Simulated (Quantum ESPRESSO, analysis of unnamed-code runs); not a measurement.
# Be2C (Fm-3m), nudged elastic band: V_Be hop (3.1 Å) (q = −2) (Quantum ESPRESSO), part 2 of 3

Wanted: path and barrier of a jump of Be in Be2C (Fm-3m) at charge −2. The case: V_Be hop (3.1 Å), in a cell of 48 host atoms with 1 Be taken out.

Quantum ESPRESSO 7.5; Quantum ESPRESSO plane-wave DFT, PBE, SSSP 1.3 efficiency PBE potentials; nudged elastic band between two relaxed defect structures at fixed charge in a uniform background.

So far: Starting point; Relaxation of the start point, charge −2.

### Step 3. Relaxation of the end point, charge −2

Level of this step: Quantum ESPRESSO plane-wave DFT, PBE, SSSP 1.3 efficiency PBE potentials; relaxation of all atoms of a defect supercell at fixed charge in a uniform background (Quantum ESPRESSO).

The end point is relaxed in the same cell and settings, so that the two energies compare. Atoms more than 3.2 Å from the middle of the hop start where the first relaxation left them, the nearer ones on or close to their ideal places, with small random displacements.

Contents of pw.in:

```
&CONTROL
  calculation = 'relax'
  prefix = 'pwscf'
  outdir = './tmp'
  pseudo_dir = './pseudo'
  tprnfor = .true.
  disk_io = 'low'
  nstep = 70
  forc_conv_thr = 0.00078
  etot_conv_thr = 0.0001
/
&SYSTEM
  ibrav = 0
  nat = 47
  ntyp = 2
  ecutwfc = 55
  ecutrho = 440
  nbnd = 99
  occupations = 'fixed'
  tot_charge = -2
  nosym = .true.
/
&ELECTRONS
  conv_thr = 5d-08
  electron_maxstep = 100
  mixing_beta = 0.5
/
&IONS
  ion_dynamics = 'bfgs'
/
ATOMIC_SPECIES
Be     9.0122 be_pbe_v1.4.uspp.F.UPF
C     12.0110 C.pbe-n-kjpaw_psl.1.0.0.UPF
CELL_PARAMETERS angstrom
  -4.3323814406    4.3323814406    4.3323814406
   4.3323814406   -4.3323814406    4.3323814406
   4.3323814406    4.3323814406   -4.3323814406
ATOMIC_POSITIONS crystal
Be    -0.0008797078   -0.0015608288    0.2495646942
Be     0.2503318316    0.5011166233    0.4995346082
[... 4 atom lines left out ...]
Be     0.2485981196    0.7487984888    0.2486392334
[... 5 atom lines left out ...]
Be     0.7508093039    0.2493041690    0.2505504445
[... 3 atom lines left out ...]
Be    -0.0011960686    0.2498599384    0.4987572694
Be    -0.0004245380    0.4997375174    0.2510568904
[... 2 atom lines left out ...]
Be     0.2506862934    0.2508544079    0.2516224332
Be     0.2488943275    0.4993517737    0.0003914982
[... 9 atom lines left out ...]
C      0.0015016461    0.0012537841    0.0006999085
[... 1 atom line left out ...]
C      0.0015253277    0.5007551705    0.5002860406
[... 2 atom lines left out ...]
C      0.2507664392    0.2497212881    0.4991651596
C      0.2503121672    0.4989958577    0.2490521195
[... 6 atom lines left out ...]
C      0.7507904656    0.2514128072    0.0000718807
[... 1 atom line left out ...]
C      0.7491638681    0.7501514969    0.5024239538
K_POINTS gamma
```

Started as:

```bash
> OMP_NUM_THREADS=1 mpirun -n 8 pw.x -in pw.in > pw.out
```

The log of the run:

```text
[shortened: banners, details of potentials and solvers, and blank lines are left out]
[banner, memory and clock lines left out]
     file C.pbe-n-kjpaw_psl.1.0.0.UPF: wavefunction(s)  2S 2P renormalized
     gamma-point specific algorithms are used
     bravais-lattice index     =            0
     lattice parameter (alat)  =      14.1803  a.u.
     unit-cell volume          =    2195.0108 (a.u.)^3
     number of atoms/cell      =           47
     number of atomic types    =            2
     number of electrons       =       190.00
     number of Kohn-Sham states=           99
     kinetic-energy cutoff     =      55.0000  Ry
     charge density cutoff     =     440.0000  Ry
     scf convergence threshold =      5.0E-08
     mixing beta               =       0.5000
     number of iterations used =            8  plain     mixing
     energy convergence thresh.=      1.0E-04
     force convergence thresh. =      7.8E-04
     Exchange-correlation= SLA  PW   PBX  PBC
                           (   1   4   3   4   0   0   0)
     nstep                     =           70
     crystal axes: (cart. coord. in units of alat)
               a(1) = (  -0.577350   0.577350   0.577350 )
               a(2) = (   0.577350  -0.577350   0.577350 )
               a(3) = (   0.577350   0.577350  -0.577350 )
     PseudoPot. # 1 for Be read from file:
     be_pbe_v1.4.uspp.F.UPF
     Pseudo is Ultrasoft, Zval =  4.0
[...]
PseudoPot. # 2 for C  read from file:
     C.pbe-n-kjpaw_psl.1.0.0.UPF
     Pseudo is Projector augmented-wave + core cor, Zval =  4.0
     Shape of augmentation charge: PSQ
     atomic species   valence    mass     pseudopotential
     Be                4.00     9.01220     Be( 1.00)
     C                 4.00    12.01100     C ( 1.00)
     No symmetry found
     site n.     atom                  positions (alat units)
         1        Be     tau(   1) = (   0.1436930   0.1444795  -0.1454953  )
         2        Be     tau(   2) = (   0.4331971   0.1436158   0.1454425  )
         3        Be     tau(   3) = (   0.7194486   0.1401597  -0.1430097  )
         4        Be     tau(   4) = (   0.7222203  -0.1426750   0.1397714  )
         5        Be     tau(   5) = (  -0.1450618   0.1451689   0.1450148  )
         6        Be     tau(   6) = (   0.4290372   0.4321344  -0.1441140  )
         7        Be     tau(   7) = (   0.4323427  -0.1452389   0.4322953  )
         8        Be     tau(   8) = (   0.1446297   0.7271635  -0.1461893  )
[...]
number of k points=     1
                       cart. coord. in units 2pi/alat
        k(    1) = (   0.0000000   0.0000000   0.0000000), wk =   2.0000000
     Dense  grid:   171094 G-vectors     FFT dimensions: (  96,  96,  96)
     Smooth grid:    60660 G-vectors     FFT dimensions: (  72,  72,  72)
     Check: negative core charge=   -0.000001
     starting charge     187.9945, renormalised to     190.0000
     Checking if some PAW data can be deallocated...
     Self-consistent Calculation
     iteration #  1     ecut=    55.00 Ry     beta= 0.50
     total energy              =   -1168.40957627 Ry
     estimated scf accuracy    <       4.48883126 Ry
     iteration #  2     ecut=    55.00 Ry     beta= 0.50
     total energy              =   -1169.54639591 Ry
     estimated scf accuracy    <       0.31335225 Ry
     iteration #  3     ecut=    55.00 Ry     beta= 0.50
     total energy              =   -1169.57715849 Ry
     estimated scf accuracy    <       0.06097061 Ry
[...]
[... 76 further cycles ...]
[...]
estimated scf accuracy    <       0.00000003 Ry
     iteration #  5     ecut=    55.00 Ry     beta= 0.50
     total energy              =   -1169.72679632 Ry
     estimated scf accuracy    <          2.4E-09 Ry
     iteration #  6     ecut=    55.00 Ry     beta= 0.50
     total energy              =   -1169.72679632 Ry
     estimated scf accuracy    <          6.5E-10 Ry
     iteration #  7     ecut=    55.00 Ry     beta= 0.50
     End of self-consistent calculation
          k = 0.0000 0.0000 0.0000 (  7482 PWs)   bands (ev):
   -89.9541 -89.9536 -89.9519 -89.9515 -89.9513 -89.9511 -89.8533 -89.8529
   -89.8516 -89.7399 -89.7390 -89.7387 -89.7343 -89.7334 -89.7329 -89.6897
   -89.6883 -89.6881 -89.6877 -89.6875 -89.6875 -89.6872 -89.6871 -89.6868
   -89.6868 -89.6865 -89.6863 -89.3616 -89.3613 -89.3560 -89.3557  -5.1668
    -2.8226  -2.8215  -2.8206  -2.7809  -2.7808  -2.7799  -2.7640  -2.7635
    -2.6294  -2.6281  -2.6269  -2.0411  -1.4964  -1.4959  -1.4954   3.0131
     3.0132   3.1144   3.2227   3.2229   3.2644   3.2653   3.2658   3.2954
     3.2955   3.2956   3.3740   3.5960   3.5973   3.5985   4.9313   4.9338
[...]
highest occupied, lowest unoccupied level (ev):     9.9032   11.0113
!    total energy              =   -1169.72679632 Ry
     estimated scf accuracy    <          8.8E-11 Ry
     The total energy is the sum of the following terms:
     one-electron contribution =    -424.93294562 Ry
     hartree contribution      =     167.47583276 Ry
     xc contribution           =    -235.94879282 Ry
     ewald contribution        =    -577.77944648 Ry
     one-center paw contrib.   =     -98.54144416 Ry
     convergence has been achieved in   7 iterations
     Forces acting on atoms (cartesian axes, Ry/au):
     atom    1 type  1   force =     0.00033330   -0.00013062    0.00000464
     atom    2 type  1   force =     0.00004128    0.00006432   -0.00017791
     atom    3 type  1   force =     0.00021105    0.00032384   -0.00007347
     atom    4 type  1   force =    -0.00008113   -0.00029018    0.00024956
     atom    5 type  1   force =     0.00017722   -0.00013895    0.00018397
     atom    6 type  1   force =     0.00031602    0.00003361   -0.00002615
     atom    7 type  1   force =     0.00018825   -0.00020808   -0.00016851
     atom    8 type  1   force =    -0.00014484   -0.00028054    0.00003190
[...]
Total force =     0.003768     Total SCF correction =     0.000021
     Energy error            =      3.6E-05 Ry
     Gradient error          =      1.0E-03 Ry/Bohr
     number of scf cycles    =  11
     number of bfgs steps    =  10
     energy             old  =   -1169.7267599781 Ry
     energy             new  =   -1169.7267963178 Ry
     CASE: energy            _new < energy            _old
     new trust radius        =       0.0066356210 bohr
     new conv_thr            =       0.0000000005 Ry
ATOMIC_POSITIONS (crystal)
Be               0.0000342351       -0.0031749424        0.2443647176
Be               0.2528491247        0.5028703797        0.4972793055
Be              -0.0001103586        0.4945653417        0.7465448056
Be              -0.0001168265        0.7499259700        0.4998051779
Be               0.2446314486       -0.0032779759       -0.0002256342
Be               0.2445535783        0.2498814422        0.7465596191
Be               0.2530666975        0.7476319299        0.2527964824
Be               0.5023130182        0.0052625328        0.7552028981
[...]
Check: negative core charge=   -0.000001
     Self-consistent Calculation
     iteration #  1     ecut=    55.00 Ry     beta= 0.50
     total energy              =   -1169.72681725 Ry
     estimated scf accuracy    <       0.00002801 Ry
     iteration #  2     ecut=    55.00 Ry     beta= 0.50
     total energy              =   -1169.72682309 Ry
     estimated scf accuracy    <       0.00000271 Ry
     iteration #  3     ecut=    55.00 Ry     beta= 0.50
     total energy              =   -1169.72682359 Ry
     estimated scf accuracy    <       0.00000023 Ry
     iteration #  4     ecut=    55.00 Ry     beta= 0.50
     total energy              =   -1169.72682362 Ry
     estimated scf accuracy    <       0.00000004 Ry
     iteration #  5     ecut=    55.00 Ry     beta= 0.50
     total energy              =   -1169.72682362 Ry
     estimated scf accuracy    <          2.9E-09 Ry
     iteration #  6     ecut=    55.00 Ry     beta= 0.50
     End of self-consistent calculation
          k = 0.0000 0.0000 0.0000 (  7482 PWs)   bands (ev):
   -89.9563 -89.9557 -89.9555 -89.9551 -89.9548 -89.9545 -89.8556 -89.8555
   -89.8549 -89.7387 -89.7372 -89.7367 -89.7359 -89.7351 -89.7346 -89.6875
   -89.6874 -89.6871 -89.6870 -89.6869 -89.6867 -89.6865 -89.6863 -89.6861
   -89.6861 -89.6859 -89.6855 -89.3572 -89.3569 -89.3549 -89.3536  -5.1677
    -2.8244  -2.8233  -2.8220  -2.7830  -2.7818  -2.7811  -2.7662  -2.7657
    -2.6278  -2.6277  -2.6271  -2.0354  -1.4960  -1.4959  -1.4957   3.0120
     3.0121   3.1130   3.2213   3.2218   3.2666   3.2666   3.2670   3.2932
     3.2933   3.2937   3.3730   3.5956   3.5971   3.5985   4.9329   4.9331
[...]
highest occupied, lowest unoccupied level (ev):     9.9024   11.0120
!    total energy              =   -1169.72682363 Ry
     estimated scf accuracy    <          4.3E-10 Ry
     The total energy is the sum of the following terms:
     one-electron contribution =    -424.99234878 Ry
     hartree contribution      =     167.50396342 Ry
     xc contribution           =    -235.94912440 Ry
     ewald contribution        =    -577.74779329 Ry
     one-center paw contrib.   =     -98.54152058 Ry
     convergence has been achieved in   6 iterations
     Forces acting on atoms (cartesian axes, Ry/au):
     atom    1 type  1   force =     0.00022963    0.00003821    0.00000350
     atom    2 type  1   force =     0.00005534    0.00011835   -0.00003579
     atom    3 type  1   force =     0.00010004    0.00033598   -0.00021038
     atom    4 type  1   force =    -0.00005571   -0.00011096    0.00007931
     atom    5 type  1   force =     0.00019684   -0.00026861    0.00014362
     atom    6 type  1   force =     0.00031910    0.00007386   -0.00012582
     atom    7 type  1   force =    -0.00001879   -0.00014561   -0.00012857
     atom    8 type  1   force =    -0.00000295   -0.00010378    0.00014543
[...]
Total force =     0.002317     Total SCF correction =     0.000039
     Energy error            =      2.7E-05 Ry
     Gradient error          =      5.6E-04 Ry/Bohr
     bfgs converged in  12 scf cycles and  11 bfgs steps
     (criteria: energy <  1.0E-04 Ry, force <  7.8E-04 Ry/Bohr)
     End of BFGS Geometry Optimization
     Final energy             =   -1169.7268236250 Ry
Begin final coordinates
ATOMIC_POSITIONS (crystal)
Be               0.0000342351       -0.0031749424        0.2443647176
Be               0.2528491247        0.5028703797        0.4972793055
Be              -0.0001103586        0.4945653417        0.7465448056
Be              -0.0001168265        0.7499259700        0.4998051779
Be               0.2446314486       -0.0032779759       -0.0002256342
Be               0.2445535783        0.2498814422        0.7465596191
Be               0.2530666975        0.7476319299        0.2527964824
Be               0.5023130182        0.0052625328        0.7552028981
[...]
End final coordinates
```

The steps of the relaxation:

```csv
step,energy less that of the first step (eV)
0,0.0000
1,-1.1548
2,-1.7186
3,-1.8207
4,-1.9022
5,-1.9315
6,-1.9378
7,-1.9426
8,-1.9444
9,-1.9449
10,-1.9454
11,-1.9458
```

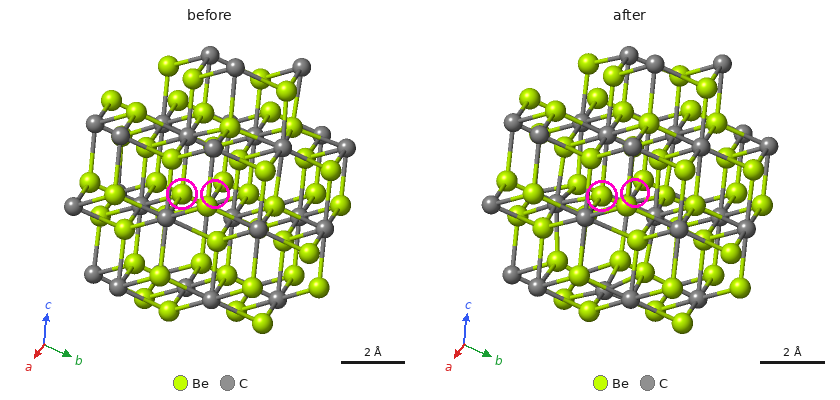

Before and after: the atoms that start within 5 Å of the centre. Be21, which moves most, is ringed if it is among them. A ring with no atom in it marks the middle of the ideal hop.

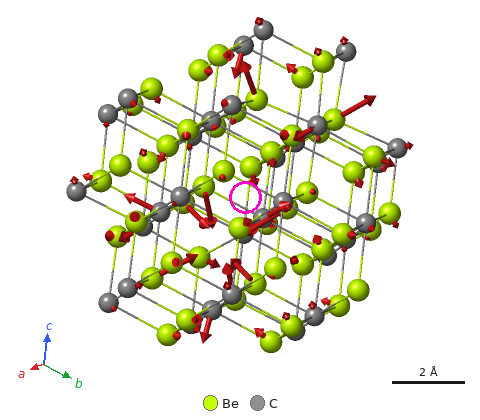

Displacements in the relaxation near the centre, exaggerated; the longest in the cell stands for 0.16 Å. A ring marks the middle of the ideal hop wherever no atom is near it.

The atoms that moved most (Å):

```csv
atom,dx,dy,dz,length
Be21,-0.009,-0.162,0.001,0.162
Be18,-0.161,-0.005,0.009,0.161
Be28,0.006,0.008,0.156,0.156
Be26,-0.007,0.155,-0.009,0.155
Be16,0.152,0.004,0.004,0.152
Be29,0.004,0.145,0.002,0.145
Be22,-0.005,-0.001,-0.144,0.144
Be23,0.144,-0.001,-0.009,0.144
```

Neighbours of Be2 at the end:

```csv
atom,distance (Å)
C38,1.808
C43,1.883
C34,1.887
C37,1.888
Be27,2.145
Be18,2.161
Be21,2.161
Be23,2.175
Be26,2.176
Be17,2.187
```

Read from the output:

* highest filled level: 9.902 eV
* lowest empty level: 11.01 eV
* r.m.s. move of the farther half of the atoms: 0.02423 Å
* largest move from the ideal geometry of this structure, a common shift of the far atoms taken out: 0.1673 Å

The relaxation gained 1.946 eV and ended with a largest force component of 0.014 eV/Å. The end lies within 1 meV of the start.

[end of part 2 of 3]

[Logs are printed without paths, hosts, clocks, repeated set-up lines and the standing remarks that a program may print on its own settings, such as how far it seeks lower states.]

[Hosts, paths, dates, database ids (printed as entryN), source tags and the programs' standing remarks are cut or masked in the printed files.]
